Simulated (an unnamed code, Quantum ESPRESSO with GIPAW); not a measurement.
**KH2PO4: NMR parameters from first principles**

What would the 31P NMR spectrum of KH2PO4 look like, and which site gives which line?

Calculated with Quantum ESPRESSO with GIPAW 8.0dev (patched build); DFT, PBEsol, plane-wave PAW (pslibrary 1.0.0 recipes), scalar-relativistic, GIPAW; a patched development version of the program.

**1. The structure**

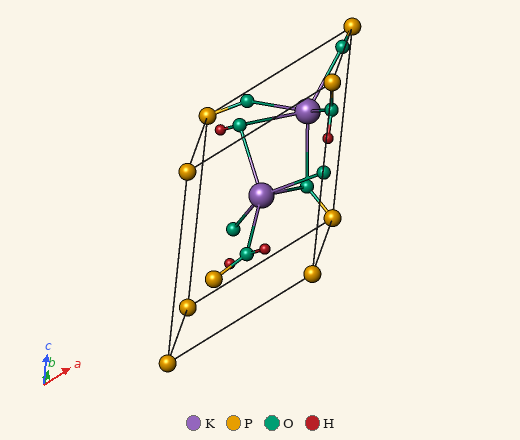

The starting structure, seen slightly off an axis (potassium purple, phosphorus orange, oxygen teal, hydrogen red). Bonds to atoms that aren't drawn are left out. Some periodic images of atoms are drawn too.

The cell is an entry of the Crystallography Open Database; it need not be the form that is stable at ambient conditions.

This structure had its atoms relaxed beforehand (DFT, PBEsol, plane-wave PAW (pslibrary 1.0.0 recipes), Quantum ESPRESSO with GIPAW), starting from the database entry, since shieldings follow bond lengths closely.

**2. Ground state**

First the ground state. The response equations take the occupied wavefunctions as exact, so conv_thr is set much tighter than for an energy. No empty states are asked for: the response is solved without them. The mesh has a spacing of 0.42 Å⁻¹ at most, and the FFT grid is set by hand so that the symmetry maps it on itself, as gipaw.x requires. The PAW files were made with ld1.x from the pslibrary 1.0.0 recipes, with GIPAW reconstruction switched on.

The input, scf.in:

```
&control
  calculation = 'scf'
  prefix = 'x'
  outdir = './tmp/'
  pseudo_dir = './'
/
&system
  ibrav = 0
  nat = 16
  ntyp = 4
  ecutwfc = 55
  ecutrho = 330
  nbnd = 40
  nr1 = 96
  nr2 = 96
  nr3 = 96
/
&electrons
  conv_thr = 1.0d-10
  mixing_beta = 0.7
  electron_maxstep = 100
/
ATOMIC_SPECIES
  K 39.098 K.pbesol-spn-kjpaw_psl.1.0.0-gipaw.UPF
  P 30.974 P.pbesol-n-kjpaw_psl.1.0.0-gipaw.UPF
  O 15.999 O.pbesol-n-kjpaw_psl.1.0.0-gipaw.UPF
  H 1.008 H.pbesol-kjpaw_psl.1.0.0-gipaw.UPF
CELL_PARAMETERS angstrom
  0.00000000 5.26500000 3.45000000
  5.22000000 0.00000000 3.45000000
  5.22000000 5.26500000 0.00000000
ATOMIC_POSITIONS crystal
  K 0.76033055 0.76033055 0.73966945
  K 0.51033055 0.51033055 0.48966945
  P 0.24998075 0.24998075 0.25001925
  P -0.00001925 -0.00001925 0.00001925
  O 0.27804073 0.97654041 0.28578051
  O 0.97654041 0.27804073 0.45963835
  O 0.96421949 0.79036165 0.97195927
  O 0.79036165 0.96421949 0.27345959
  O 0.29956215 0.46875998 0.96727175
  O 0.46875998 0.29956215 0.26440612
  O 0.28272825 0.98559388 0.95043785
  O 0.98559388 0.28272825 0.78124002
  H 0.14588193 0.61490348 0.97149095
  H 0.61490348 0.14588193 0.26772364
  H 0.27850905 0.98227636 0.10411807
  H 0.98227636 0.27850905 0.63509652
K_POINTS automatic
  3 3 3 0 0 0
```

Command:

```console
$ mpirun -np 4 pw.x -nk 4 -in scf.in > scf.out
```

Output:

```text
using ibrav=0 with symmetry is DISCOURAGED, use correct ibrav instead

     bravais-lattice index     =            0
     lattice parameter (alat)  =      11.8952  a.u.
     unit-cell volume          =    1279.7189 (a.u.)^3
     number of atoms/cell      =           16
     number of atomic types    =            4
     number of electrons       =        80.00
     number of Kohn-Sham states=           40
     kinetic-energy cutoff     =      55.0000  Ry
     charge density cutoff     =     330.0000  Ry
     scf convergence threshold =      1.0E-10
     mixing beta               =       0.7000
     number of iterations used =            8  plain     mixing
     Exchange-correlation= SLA-PW-PSX-PSC
                           (   1   4  10   8   0   0   0)
[...]
K                 9.00    39.09800     K ( 1.00)
     P                 5.00    30.97400     P ( 1.00)
     O                 6.00    15.99900     O ( 1.00)
     H                 1.00     1.00800     H ( 1.00)

      4 Sym. Ops. (no inversion) found ( 2 have fractional translation)
[...]
number of k points=     8
[...]
Dense  grid:   129629 G-vectors     FFT dimensions: (  96,  96,  96)

     Smooth grid:    70447 G-vectors     FFT dimensions: (  60,  60,  72)

     Check: negative core charge=   -0.000004

     Initial potential from superposition of free atoms

     starting charge      79.9625, renormalised to      80.0000
     Starting wfcs are   60 randomized atomic wfcs

     Self-consistent Calculation

     iteration #  1     ecut=    55.00 Ry     beta= 0.70
     Davidson diagonalization with overlap
     ethr =  1.00E-02,  avg # of iterations =  2.0

     total energy              =    -663.82331950 Ry
     estimated scf accuracy    <       3.56175721 Ry

     iteration #  2     ecut=    55.00 Ry     beta= 0.70
     Davidson diagonalization with overlap
     ethr =  4.45E-03,  avg # of iterations =  9.2

     total energy              =    -665.98500797 Ry
     estimated scf accuracy    <       2.56826819 Ry

     iteration #  3     ecut=    55.00 Ry     beta= 0.70
     Davidson diagonalization with overlap
     ethr =  3.21E-03,  avg # of iterations =  2.0

     total energy              =    -665.82851521 Ry
     estimated scf accuracy    <       0.64700075 Ry

[...]
total energy              =    -666.41302592 Ry
[...]
iteration # 31     ecut=    55.00 Ry     beta= 0.70
     Davidson diagonalization with overlap
     ethr =  1.95E-13,  avg # of iterations =  3.8

     total energy              =    -666.41302592 Ry
     estimated scf accuracy    <          8.1E-10 Ry

     iteration # 32     ecut=    55.00 Ry     beta= 0.70
     Davidson diagonalization with overlap
     ethr =  1.95E-13,  avg # of iterations =  7.8

     End of self-consistent calculation
     [one-electron energies left out]

!    total energy              =    -666.41302592 Ry
     total all-electron energy =     -4977.263815 Ry
     estimated scf accuracy    <          5.5E-11 Ry

     The total energy is the sum of the following terms:
     one-electron contribution =    -180.16342266 Ry
     hartree contribution      =     130.56215157 Ry
     xc contribution           =     -93.79777132 Ry
     ewald contribution        =    -260.18254014 Ry
     one-center paw contrib.   =    -262.83144336 Ry

     convergence has been achieved in  32 iterations
[...]
JOB DONE.
```

Wall time 98 s (4 MPI ranks of Intel Xeon 6975P-C (Granite Rapids), shared host); peak memory 1.2 GiB; 6.5 min of CPU time.

It converged in 32 cycles to an estimated accuracy of 5e-11 Ry, on 8 irreducible k-points.

**3. Shieldings**

A uniform field breaks periodicity, so gipaw.x applies it as a wave of small q and takes the limit. It solves for the first-order states, builds the induced current and gets the field at each nucleus by Biot–Savart; the PAW spheres add what the smooth waves miss near the nuclei. pawproj makes the reconstruction use the PAW data sets' own projectors.

The input, nmr.in:

```
&inputgipaw
  job = 'nmr'
  prefix = 'x'
  tmp_dir = './tmp/'
  restart_mode = 'from_scratch'
  verbosity = 'low'
  q_gipaw = 0.01
  spline_ps = .true.
  conv_threshold = 1.0d-11
  use_nmr_macroscopic_shape = .false.
  pawproj(1) = .true.
  pawproj(2) = .true.
  pawproj(3) = .true.
  pawproj(4) = .true.
/
```

Command:

```console
$ mpirun -np 4 gipaw.x -in nmr.in > nmr.out
```

Output:

```text
[banner, memory and clock lines left out]
[a note of our patched build left out]

     Parallelizing q-star over 1 images

     IMPORTANT: XC functional enforced from input :
     Exchange-correlation= PBESOL
                           (   1   4  10   8   0   0   0)
     Any further DFT definition will be discarded
     Please, verify this is what you really want

     Check: negative core charge=   -0.000004
[...]
projs nearly linearly dependent: l=0  n1,n2= 1, 2  s=  0.99583929
[...]
projs nearly linearly dependent: l=0  n1,n2= 1, 2  s=  0.99970544
[...]
alpha_pv=     53.1065 eV

     spline_ps is .false., expect some extrapolation errors

     q-space interpolation up to    66.00 Rydberg

     GIPAW job: nmr
     NMR macroscopic correction: no
[...]
Computing the magnetic susceptibility     isolve=0    ethr=  0.1000E-10
     Starting from scratch
     k-point #    1 of     8      pool #  1    cpu time:       2.6
[...]
End of magnetic susceptibility calculation

     f-sum rule (1st term):
           -77.9274          0.0000          0.0000
             0.0000        -77.9377         -0.0000
            -0.0000          0.0000        -77.8721

     f-sum rule (2nd term):
            -1.6161         -0.0000         -0.0000
            -0.0000         -1.6058          0.0000
             0.0000          0.0000         -1.6712

     f-sum rule (should be   -79.5376):
           -79.5434          0.0000          0.0000
             0.0000        -79.5435         -0.0000
            -0.0000          0.0000        -79.5433

[... susceptibilities left out ...]
     Contributions to the NMR chemical shifts: -------------------------------

     Macroscopic shape contribution in ppm:                    0.00
             0.0000          0.0000          0.0000
             0.0000          0.0000          0.0000
             0.0000          0.0000          0.0000

     Core contribution in ppm:

     Atom  1  K   pos: (  1.243912  1.254635  0.833450)  core sigma:        1192.38
     Atom  2  K   pos: (  0.829275  0.836423  0.559408)  core sigma:        1192.38
     Atom  3  P   pos: (  0.414637  0.418212  0.274021)  core sigma:         907.87
     Atom  4  P   pos: (  0.000000  0.000000 -0.000021)  core sigma:         907.87
     Atom  5  O   pos: (  1.046811  0.471593  0.687616)  core sigma:         270.50
     Atom  6  O   pos: (  0.611738  1.201254  0.687616)  core sigma:         270.50
     Atom  7  O   pos: (  1.461448  1.619465  0.961657)  core sigma:         270.50
     Atom  8  O   pos: (  1.026376  0.889805  0.961657)  core sigma:         270.50
     Atom  9  O   pos: (  1.190865  1.059610  0.421105)  core sigma:         270.50
     Atom 10  O   pos: (  0.467685  0.613237  0.421105)  core sigma:         270.50
     Atom 11  O   pos: (  1.605502  1.031449  0.695147)  core sigma:         270.50
     Atom 12  O   pos: (  0.882322  1.477821  0.695147)  core sigma:         270.50
     Atom 13  H   pos: (  1.315557  0.934597  0.416974)  core sigma:           0.00
     Atom 14  H   pos: (  0.342993  0.738250  0.416974)  core sigma:           0.00
     Atom 15  H   pos: (  0.900919  0.320038  0.691016)  core sigma:           0.00
     Atom 16  H   pos: (  0.757630  1.352809  0.691016)  core sigma:           0.00

     Bare contribution in ppm:

     Atom  1  K   pos: (  1.243912  1.254635  0.833450)  bare sigma:         120.55
[...]
Atom  2  K   pos: (  0.829275  0.836423  0.559408)  bare sigma:         120.55
[...]
Atom  3  P   pos: (  0.414637  0.418212  0.274021)  bare sigma:         -43.18
[...]
Atom  4  P   pos: (  0.000000  0.000000 -0.000021)  bare sigma:         -43.18
[...]
Atom  5  O   pos: (  1.046811  0.471593  0.687616)  bare sigma:          38.66
[...]
Atom  6  O   pos: (  0.611738  1.201254  0.687616)  bare sigma:          38.66
[...]
Atom  7  O   pos: (  1.461448  1.619465  0.961657)  bare sigma:          38.66
[...]
Atom  8  O   pos: (  1.026376  0.889805  0.961657)  bare sigma:          38.66
[...]
Atom  9  O   pos: (  1.190865  1.059610  0.421105)  bare sigma:          42.10
[...]
Atom 10  O   pos: (  0.467685  0.613237  0.421105)  bare sigma:          42.10
[...]
Atom 11  O   pos: (  1.605502  1.031449  0.695147)  bare sigma:          42.10
[...]
Atom 12  O   pos: (  0.882322  1.477821  0.695147)  bare sigma:          42.10
[...]
Atom 13  H   pos: (  1.315557  0.934597  0.416974)  bare sigma:           4.64
[...]
Atom 14  H   pos: (  0.342993  0.738250  0.416974)  bare sigma:           4.64
[...]
Atom 15  H   pos: (  0.900919  0.320038  0.691016)  bare sigma:           4.64
[...]
Atom 16  H   pos: (  0.757630  1.352809  0.691016)  bare sigma:           4.64
[...]
Diamagnetic contribution in ppm:

     Atom  1  K   pos: (  1.243912  1.254635  0.833450)  dia sigma:          -3.51
[...]
Atom  3  P   pos: (  0.414637  0.418212  0.274021)  para_oo sigma:          -3.91
[...]
Atom  4  P   pos: (  0.000000  0.000000 -0.000021)  para_oo sigma:          -3.91
[...]
Atom  5  O   pos: (  1.046811  0.471593  0.687616)  para_oo sigma:          -3.25
[...]
Atom  6  O   pos: (  0.611738  1.201254  0.687616)  para_oo sigma:          -3.25
[...]
Atom  7  O   pos: (  1.461448  1.619465  0.961657)  para_oo sigma:          -3.25
[...]
Atom  8  O   pos: (  1.026376  0.889805  0.961657)  para_oo sigma:          -3.25
[...]
Atom  9  O   pos: (  1.190865  1.059610  0.421105)  para_oo sigma:          -2.62
[...]
Atom 10  O   pos: (  0.467685  0.613237  0.421105)  para_oo sigma:          -2.62
[...]
Atom 11  O   pos: (  1.605502  1.031449  0.695147)  para_oo sigma:          -2.62
[...]
Atom 12  O   pos: (  0.882322  1.477821  0.695147)  para_oo sigma:          -2.62
[...]
Atom 13  H   pos: (  1.315557  0.934597  0.416974)  para_oo sigma:           0.00
[...]
Atom 14  H   pos: (  0.342993  0.738250  0.416974)  para_oo sigma:           0.00
[...]
Atom 15  H   pos: (  0.900919  0.320038  0.691016)  para_oo sigma:           0.00
[...]
Atom 16  H   pos: (  0.757630  1.352809  0.691016)  para_oo sigma:           0.00
[...]
Paramagnetic US L_R Q_R contribution in ppm:

     Atom  1  K   pos: (  1.243912  1.254635  0.833450)  para_lq sigma:         105.82
[...]
Atom  2  K   pos: (  0.829275  0.836423  0.559408)  para_lq sigma:         105.82
[...]
Atom  3  P   pos: (  0.414637  0.418212  0.274021)  para_lq sigma:          23.50
[...]
Atom  4  P   pos: (  0.000000  0.000000 -0.000021)  para_lq sigma:          23.50
[...]
Atom  5  O   pos: (  1.046811  0.471593  0.687616)  para_lq sigma:        -206.53
[...]
Atom  6  O   pos: (  0.611738  1.201254  0.687616)  para_lq sigma:        -206.53
[...]
Atom  7  O   pos: (  1.461448  1.619465  0.961657)  para_lq sigma:        -206.53
[...]
Atom  8  O   pos: (  1.026376  0.889805  0.961657)  para_lq sigma:        -206.53
[...]
Atom  9  O   pos: (  1.190865  1.059610  0.421105)  para_lq sigma:        -204.71
[...]
Atom 10  O   pos: (  0.467685  0.613237  0.421105)  para_lq sigma:        -204.71
[...]
Atom 11  O   pos: (  1.605502  1.031449  0.695147)  para_lq sigma:        -204.71
[...]
Atom 12  O   pos: (  0.882322  1.477821  0.695147)  para_lq sigma:        -204.71
[...]
Atom 13  H   pos: (  1.315557  0.934597  0.416974)  para_lq sigma:           0.00
[...]
Atom 14  H   pos: (  0.342993  0.738250  0.416974)  para_lq sigma:           0.00
[...]
Atom 15  H   pos: (  0.900919  0.320038  0.691016)  para_lq sigma:           0.00
[...]
Atom 16  H   pos: (  0.757630  1.352809  0.691016)  para_lq sigma:           0.00
[...]
Total NMR chemical shifts in ppm: ---------------------------------------
     (adopting the Simpson convention for anisotropy and asymmetry)-----------

     Atom  1  K   pos: (  1.243912  1.254635  0.833450)  Total sigma:        1187.38
          1185.0969          3.3203          0.0000
            -2.7972       1183.3157          0.0000
            -0.0000          0.0000       1193.7225

     K       1    anisotropy:      9.52    eta:    0.2926
[...]
Atom  2  K   pos: (  0.829275  0.836423  0.559408)  Total sigma:        1187.38
[... its tensor is left out ...]
     Atom  3  P   pos: (  0.414637  0.418212  0.274021)  Total sigma:         264.33
           282.9322        -22.1687          0.0000
             3.5707        224.8569          0.0000
             0.0000         -0.0000        285.2136

     P       3    anisotropy:    -61.39    eta:    0.0202
[...]
Atom  4  P   pos: (  0.000000  0.000000 -0.000021)  Total sigma:         264.33
[... its tensor is left out ...]
     Atom  5  O   pos: (  1.046811  0.471593  0.687616)  Total sigma:         138.52
           160.7877          3.0587         26.8686
             2.1830        130.7354         -8.0782
            21.3743         -1.7554        124.0434

     O       5    anisotropy:     51.32    eta:    0.6346
[...]
Atom  6  O   pos: (  0.611738  1.201254  0.687616)  Total sigma:         138.52
[... its tensor is left out ...]
     Atom  7  O   pos: (  1.461448  1.619465  0.961657)  Total sigma:         138.52
[... its tensor is left out ...]
     Atom  8  O   pos: (  1.026376  0.889805  0.961657)  Total sigma:         138.52
[... its tensor is left out ...]
     Atom  9  O   pos: (  1.190865  1.059610  0.421105)  Total sigma:         151.09
           133.2836          1.2096         -7.8317
             2.1106        174.3197        -32.5121
            -3.8886        -30.1331        145.6691

     O       9    anisotropy:     65.53    eta:    0.2501
[...]
Atom 10  O   pos: (  0.467685  0.613237  0.421105)  Total sigma:         151.09
[... its tensor is left out ...]
     Atom 11  O   pos: (  1.605502  1.031449  0.695147)  Total sigma:         151.09
[... its tensor is left out ...]
     Atom 12  O   pos: (  0.882322  1.477821  0.695147)  Total sigma:         151.09
[... its tensor is left out ...]
     Atom 13  H   pos: (  1.315557  0.934597  0.416974)  Total sigma:           5.39
            11.7731        -20.8257          1.1409
           -20.4670         13.2336         -1.9346
             0.6723         -1.4031         -8.8253

     H      13    anisotropy:     41.77    eta:    0.0452
[...]
Atom 14  H   pos: (  0.342993  0.738250  0.416974)  Total sigma:           5.39
[... its tensor is left out ...]
     Atom 15  H   pos: (  0.900919  0.320038  0.691016)  Total sigma:           5.39
[... its tensor is left out ...]
     Atom 16  H   pos: (  0.757630  1.352809  0.691016)  Total sigma:           5.39
[... its tensor is left out ...]
```

The job ended after 6.3 min (4 MPI ranks; peak memory 1.1 GiB).

The f-sum rule is met to 0.0059 of 79.5 (0.007 %). Converged shieldings require that this miss be small, but a small miss does not prove them.

From the symmetric part of each tensor, with principal values σ11 ≤ σ22 ≤ σ33: σ_iso is their mean, the span is σ33 − σ11 and the skew 3(σ_iso − σ22)/span. (gipaw.x prints an anisotropy in another convention.)

```tsv
site	atom no.	atoms in cell	σ_iso (ppm)	span (ppm)	skew
K	1	2	1187.4	10.4	0.64
P	3	2	264.3	61.8	-0.97
O(1)	5	4	138.5	62.2	0.30
O(2)	9	4	151.1	71.0	0.69
H	13	4	5.39	42.40	0.94
```

The macroscopic shape term is switched off. For a spherical sample the valence susceptibility of this run would add about 8 ppm to every site, a rough estimate, since the susceptibility converges slowly and lacks part of the PAW terms. Differences within the crystal don't depend on it, but shieldings of different compounds can't be compared to better than a few ppm without it.

In this run the largest span is that of O(2) (site symmetry 1), with principal values 123.8, 134.7 and 194.8 ppm.

How the isotropic values are made up (ppm). The core part is that of the free atom's core; bare is the current of the smooth valence states; the last two are what the PAW spheres add to the diamagnetic and the paramagnetic current:

```tsv
site	core	bare	reconstruction, dia	reconstruction, para
K	1192.4	120.6	-3.5	-122.0
P	907.9	-43.2	-2.0	-598.3
O(1)	270.5	38.7	17.8	-188.4
O(2)	270.5	42.1	18.0	-179.5
H	0.0	4.6	0.8	0.0
```

[end of part 1 of 2]

[Banner, clock, file and message-heading lines were taken out of the pw.x and gipaw.x logs.]

[Logs are printed without paths, hosts, clocks, repeated set-up lines and the standing remarks that a program may print on its own settings, such as how far it seeks lower states.]

[Hosts, paths, dates, database ids (printed as entryN), source tags and the programs' standing remarks are cut or masked in the printed files.]

[Where no reference line passes its bar on scatter, no shift is given, so a measured shift of this compound may stand uncompared.]
